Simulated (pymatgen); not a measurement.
# X-ray powder lines of BaAl₉Fe₂

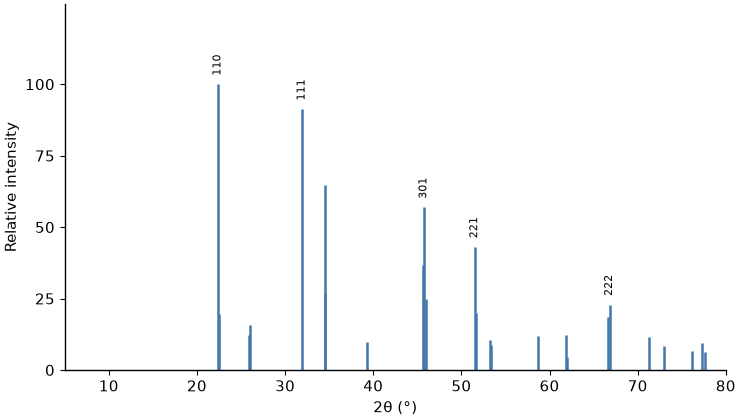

BaAl₉Fe₂ in the hexagonal space group P6/mmm; a = 7.941 Å and c = 3.950 Å (computed by DFT). The X-ray powder pattern was calculated from the crystal structure from 5° to 80° for Cu Kα radiation (1.5418 Å) (kinematic theory, neutral, spherical atoms, the atoms at rest). Only the 25 strongest lines are included.

The highest line, (110), stands at 2θ = 22.39° (d = 3.971 Å). The next strongest, (111) at 31.96°, reaches 91 % of it. (220) and (301) lie only 0.06° apart near 45.7°, so a laboratory diffractometer would show them as one peak.

The nine strongest lines:

| 2θ (°) | d (Å) | hkl | planes | relative intensity |
| --- | --- | --- | --- | --- |
| 22.39 | 3.971 | 110 | 6 | 100 |
| 31.96 | 2.800 | 111 | 12 | 91 |
| 34.50 | 2.599 | 210 | 12 | 27 |
| 34.58 | 2.594 | 201 | 12 | 65 |
| 45.70 | 1.985 | 220 | 6 | 37 |
| 45.76 | 1.983 | 301 | 12 | 57 |
| 45.95 | 1.975 | 002 | 2 | 25 |
| 51.52 | 1.774 | 221 | 12 | 43 |
| 66.81 | 1.400 | 222 | 12 | 23 |

The run (pymatgen, X-ray powder pattern, BaAl9Fe2) took 1 s on 1 thread of AMD EPYC 9R45 (Zen 5), shared host.
